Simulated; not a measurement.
# Zn_Al (0) in a 96-atom cell of AlN (P6_3mc), part 2 of 3

How does the lattice of AlN (P6_3mc) respond to Zn_Al at charge 0, and which states lie at the filling edge? The model is a cell of 96 host atoms with 1 Al taken out and 1 Zn put in.

Plane-wave PAW DFT, PBE; relaxation and single points of a defect supercell.

So far: The structure; Geometry, PBE.

## (3) Single point

Level of this step: plane-wave PAW DFT, PBE; single point of a neutral defect supercell on the structure relaxed with PBE.

This run also reports how far each state near the gap is spread, and the spin density at the nuclei.

q0_M1.point/input.yaml

```yaml
crystal:
  checkpoint: "../q0_M1.relax_smeared.run"
  host: checkpoint
basis:
  ecutwfc: 420
  xc_grid: 2
hamiltonian:
  xc: pbe
kpoints:
  mp_grid: { grid: [1, 1, 1] }
magnetization:
  spin_polarized: true
  initial_magnetization: 1
  spin_locking: { lock_magnetization: hard }
scf:
  occupations: { method: fermi_dirac, width: 0.01 }
  max_iter: 100
output:
  forces: true
  eigenvalues: true
  charged_corrections:
    epsilon: [4.48, 4.48, 4.7]
    static_epsilon: [8.29, 8.29, 9.84]
    defect_position: [0.666667, 0.666667, 0.500109]
  eigenstates: { localisation: true }
  populations: true
  efg: {}
  band_densities: [{ bands: [v1, v1] }, { bands: [c1, c1] }]
  write_density: true
  write_potential: true
  volumetric_format: npy
checkpoint:
  read: "../q0_M1.relax_smeared.run"
  write: "../q0_M1.point.run"
  compress: false
  write_wavefunctions: false
  write_every: 100000
```

The run is started by

```sh
> dft run input.yaml --threads 4 --pin off --max-ram 9420MiB --backend cpu --events-out ev --progress --plain --runs-dir out
```

Numbers of over 12 decimals in the logs are rounded to 6 here.

Log:

```text
[...]
Warning: the atoms were moved onto the symmetric positions of the space group found under crystal.symmetry.tolerance 1.0e-5 (fractional; [...]
Warning: checkpoint.read: the run can stay near the saved state's solution: 80 site(s) moved relative to the saved geometry (max |Δs| = 3.443e-6 fractional); [...]
crystal.checkpoint: the structure is that of <dir>, a `relax` run, at its step 7: its result, under pbe at a charge of 0 e; 96 atoms read, 0 with a starting moment; crystal.structure_sha256 for this input is
[...]
Crystal: 96 atoms, lattice volume = 1021.939 Å³
Basis set: ecut = 420 eV, 20001 PW (Γ), exchange–correlation on 150×150×144 points (8 copies of the dense FFT grid, shifted against one another)
Bands: 293, of which v1, the nominal top of the filled ones, is band 197 counted from 1 (196 counted from 0)
Symmetry: 6 space group operations
[...]
k-points: 1
[...]
Starting moments: Σ|m| = 1 μB on 96 of 96 sites; this step starts from the density that it was given
[...]
iter 1 solved again at ethr=1.15e-7 eV; its pass at ethr=3.10e-3 eV (dr2=4.52e-4 eV) is discarded
SCF iter   1: F=—  HF=-47140.701673 eV  |F-HF|=—  |Δ(HF+E_count)|=         —  Δρ=1.09e-6 (↑1.08e-6 ↓1.09e-6)  dr2=1.87e-9  dr2_m=1.05e-8  M=1.000 μB ∫|m|=1.125 μB  β_m=0.30  ethr=1.15e-7  ⟨swp⟩=10.5  Hψ=4681  notcnv=0  defer=1
eigensolver tolerance schedule: the retry pair's looser diagonalisation over-reported the residual by 241866.01 of it (diagonalisation noise at an unbounded share of the residual, at the tolerance the schedule requests for it); [...]
[...]
SCF iter   2: F=—  HF=-47140.702739 eV  |F-HF|=—  |Δ(HF+E_count)|=   1.07e-3  Δρ=7.58e-7 (↑7.58e-7 ↓7.53e-7)  dr2=7.59e-10  dr2_m=5.14e-9  M=1.000 μB ∫|m|=1.125 μB  β_m=0.60  ethr=1.00e-12  ⟨swp⟩=28.5  Hψ=4384  notcnv=0
SCF iter   3: F=-47140.702739 eV  HF=-47140.702739 eV  |F-HF|=1.46e-9  |Δ(HF+E_count)|=   5.34e-9  Δρ=2.68e-7 (↑1.57e-7 ↓2.68e-7)  dr2=1.45e-9  dr2_m=1.26e-10  M=1.000 μB ∫|m|=1.125 μB  ethr=1.00e-12  ⟨swp⟩=5.0  Hψ=2111  notcnv=0
SCF 1 converged in 3 iterations: F = -47140.702739 eV  dr2 = 1.45e-9
[...]
SCF converged after 3 iterations
Magnetization: 1.0000 μB (197.0000 up, 196.0000 down)
Absolute magnetization: 1.1317 μB (∫|ρ↑−ρ↓|, with the PAW one-centre terms)
[...]
Per-site moments (μB) at R_I (Å): [(5.351437883866897e-5, 0.784750), (5.35143788387367e-5, 0.784750), (6.316194552499229e-5, 0.784730), [... 93 left out ...]
Free energy (F): -47140.702739 eV
[...]
Internal energy: -47140.702663 eV  (E = F + TS)
E sigma→0 (E₀):  -47140.702701 eV
Entropy (-TS):   -0.000076 eV (-0.001 meV/atom)
Fermi energy:    7.137373 (↑ 9.017474, ↓ 7.137237) eV
[...]
--- Forces (eV/Å), atoms counted from 1 ---
  atom   1  Al     0.00008068     0.00019782     0.00016221
  atom   2  Al    -0.00008068     0.00019782     0.00016221
  [... 70 atoms left out ...]
  atom  73  Al     0.00232725     0.00134364    -0.00226104
  atom  74  Al    -0.00232725     0.00134364    -0.00226104
  atom  75  Al    -0.00000000    -0.00268728    -0.00226104
  [... 1 atom left out ...]
  atom  77  Zn    -0.00000000     0.00000000    -0.00311442
  [... 4 atoms left out ...]
  atom  82  N     -0.00121626    -0.00070221     0.00069453
  atom  83  N      0.00121626    -0.00070221     0.00069453
  atom  84  N      0.00000000     0.00140442     0.00069453
  [... 1 atom left out ...]
  atom  86  Al     0.00022176    -0.00012803     0.00164799
  atom  87  Al     0.00000000     0.00025606     0.00164799
  [... 4 atoms left out ...]
  atom  92  N      0.00000000     0.00000000     0.00208457
  [... 4 atoms left out ...]
  max |Σ_I F_I| component: 6.34e-4 eV/Å
--- PAW observables at the nuclei: V_zz in 10²¹ V/m², potentials from the cell's mean, atoms counted from 1 ---
  [... 144 lines on atoms farther from the defect left out ...]
  atom  73  Al V_zz =    +0.424846   η = 0.7412   by run symmetry: allowed
            electrostatic potential = -1231.026384 V   contact ρ = 10081.501335 e/Å³   contact ρ_s (e/Å³): all electrons +0.002920, valence +0.001897
  atom  74  Al V_zz =    +0.424846   η = 0.7412   by run symmetry: allowed
[...]
atom  75  Al V_zz =    +0.424846   η = 0.7412   by run symmetry: allowed
[...]
atom  77  Zn V_zz =    +8.398529   η = 0.0000   by run symmetry: allowed
[...]
atom  82  N  V_zz =    +1.724264   η = 0.4970   by run symmetry: allowed
[...]
atom  83  N  V_zz =    +1.724264   η = 0.4970   by run symmetry: allowed
[...]
atom  84  N  V_zz =    +1.724264   η = 0.4970   by run symmetry: allowed
[...]
atom  86  Al V_zz =    +1.145735   η = 0.1735   by run symmetry: allowed
[...]
atom  87  Al V_zz =    +1.145735   η = 0.1735   by run symmetry: allowed
[...]
atom  92  N  V_zz =    +5.263500   η = 0.0000   by run symmetry: allowed
[...]
--- Band table (eV) ---
[...]
--- Löwdin populations: 96 sites ---
  site symbol       q [e]    m [muB]
     0     Al      1.9076    -0.0008
     1     Al      1.9076    -0.0008
  [... 70 atoms left out ...]
    72     Al      1.9308    -0.0010
    73     Al      1.9308    -0.0010
    74     Al      1.9308    -0.0010
  [... 1 atom left out ...]
    76     Zn     10.4817     0.0347
  [... 4 atoms left out ...]
    81      N      6.1087     0.0751
    82      N      6.1087     0.0751
    83      N      6.1087     0.0751
  [... 1 atom left out ...]
    85     Al      1.9242    -0.0082
    86     Al      1.9242    -0.0082
  [... 4 atoms left out ...]
    91      N      5.9994     0.3080
  [... 4 atoms left out ...]
  spilling = 0.008004 (of n_electrons = 393.000000)
--- Band densities, each state counted as filled ---
  window                                       electrons  max residual (eV)  cut levels
  bands: [v1, v1]                    1.000000 + 1.000000             2.5e-6           0
  bands: [c1, c1]                    1.000000 + 1.000000             8.0e-6           0
```

Elapsed: 50 s, on 4 threads of Arm Neoverse N1, shared host; peak memory 1.9 GiB.

States next to the filling edge at the first k-point, on the run's own zero (eigenstates.tsv). The participation number counts the atoms that a state is spread over, of 96; bands count from 0.

```csv
spin,band,energy (eV),occupation,participation,largest share on,share
down,190,6.480,1.00,34.0,N84,0.07
down,191,6.649,1.00,47.5,N83,0.05
down,192,6.649,1.00,47.5,N82,0.05
down,193,6.791,1.00,30.6,N92,0.13
down,194,7.052,1.00,11.1,N83,0.23
down,195,7.052,1.00,11.1,N82,0.19
down,196,7.215,0.00,13.1,N92,0.23
down,197,11.022,0.00,94.9,Zn77,0.01
down,198,12.072,0.00,85.6,Al89,0.02
down,199,12.072,0.00,85.6,Al53,0.02
down,200,12.222,0.00,69.9,Al85,0.03
up,191,6.603,1.00,15.4,N92,0.21
up,192,6.628,1.00,45.4,N83,0.05
up,193,6.628,1.00,45.4,N84,0.06
up,194,7.009,1.00,12.1,N83,0.21
up,195,7.009,1.00,12.1,N82,0.18
up,196,7.017,1.00,45.8,N92,0.07
up,197,11.011,0.00,94.9,Zn77,0.01
up,198,12.072,0.00,85.6,Al89,0.02
up,199,12.072,0.00,85.6,Al53,0.02
up,200,12.215,0.00,69.9,Al85,0.03
up,201,12.246,0.00,72.5,Al3,0.02
```

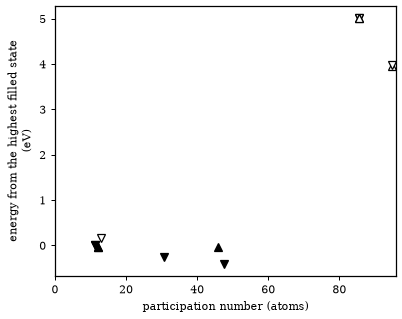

States next to the filling edge at the first k-point: energy against spread. Filled marks are occupied, open marks empty; triangles up and down are the spins.

Under PBE at the zone centre alone, the highest filled state is spin down, spread over 11 of 96 atoms, and the lowest empty one, 0.16 eV above it, is spin down, spread over 13 of 96 atoms.

Löwdin populations of the atoms near the centre, and their excess over far atoms of the same element, which can also hold differences between inequivalent host sites (the log counts sites from 0):

```csv
atom,distance from the centre (Å),electrons,excess
Zn77,0.03,10.482,-
N84,2.01,6.109,0.083
N83,2.01,6.109,0.083
N82,2.01,6.109,0.083
N92,2.05,5.999,-0.026
Al75,3.09,1.931,0.022
Al74,3.09,1.931,0.022
Al73,3.09,1.931,0.022
```

The largest moments in the atoms' spheres: N92 0.20, N83 0.05, N84 0.05, N82 0.05, Zn77 0.05, N96 0.03 μB.

Isotropic hyperfine couplings from the contact spin densities (Fermi contact term with core polarisation, no dipolar part), the largest:

```csv
atom,isotope,distance from the centre (Å),contact spin density (e/Å³),A (MHz)
Zn77,67Zn,0.03,-0.536,-22.2
Al85,27Al,3.10,-0.0698,-12.0
Al86,27Al,3.10,-0.0698,-12.0
Al87,27Al,3.10,-0.0698,-12.0
N92,14N,2.05,0.164,7.9
Al40,27Al,5.91,-0.0231,-4.0
Al42,27Al,5.91,-0.0231,-4.0
Al64,27Al,5.91,-0.0231,-4.0
Al66,27Al,5.91,-0.0231,-4.0
Al88,27Al,5.91,-0.0231,-4.0
```

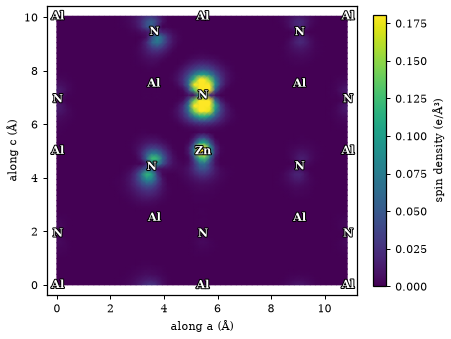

Spin density in the ac plane at fractional y = 0.667, through the centre, with atoms of Al and N and Zn within 0.45 Å of it.

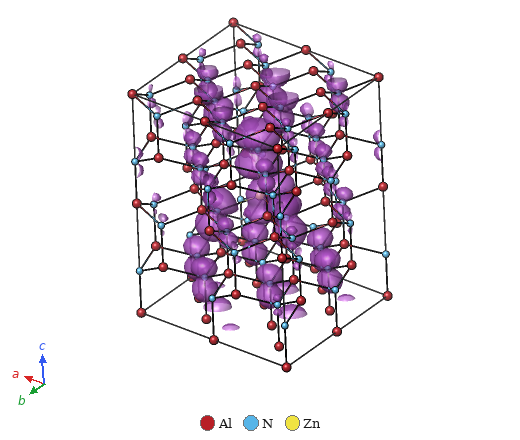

Surface of spin density = 0.0049 e/Å³, which holds about 70 % of the integral of its size.

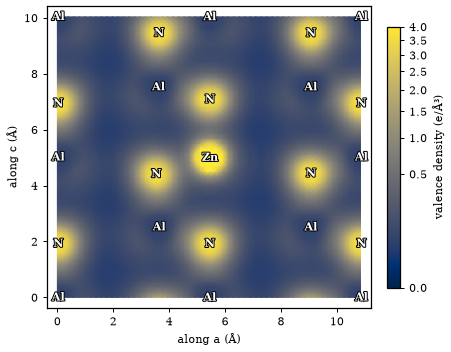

Valence density in the ac plane at fractional y = 0.667, through the centre, with atoms of Al and N and Zn within 0.45 Å of it. It is the smooth field of the valence electrons, not physical close to the nuclei. The colour scale is stretched toward low values.

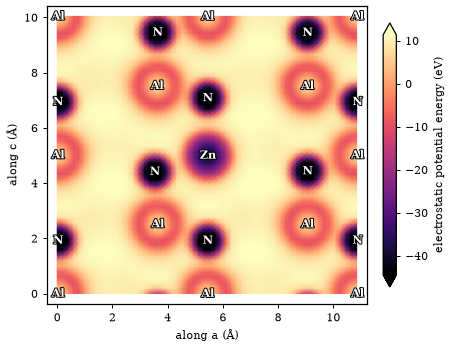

Electrostatic potential energy in the ac plane at fractional y = 0.667, through the centre, with atoms of Al and N and Zn within 0.45 Å of it. With pseudopotentials it is smooth inside the atoms' cores, unlike the true potential.

[end of part 2 of 3]

[Logs are printed without paths, hosts, clocks, repeated set-up lines and the standing remarks that a program may print on its own settings, such as how far it seeks lower states.]

[Hosts, paths, dates, database ids (printed as entryN), source tags and the programs' standing remarks are cut or masked in the printed files.]

[A defect's name tells the site on which it was built; relaxed atoms can leave that site.]

[For some hosts the program warned that the k-mesh of the response run may be too coarse for force constants and the static dielectric constant; such warnings are not shown here.]
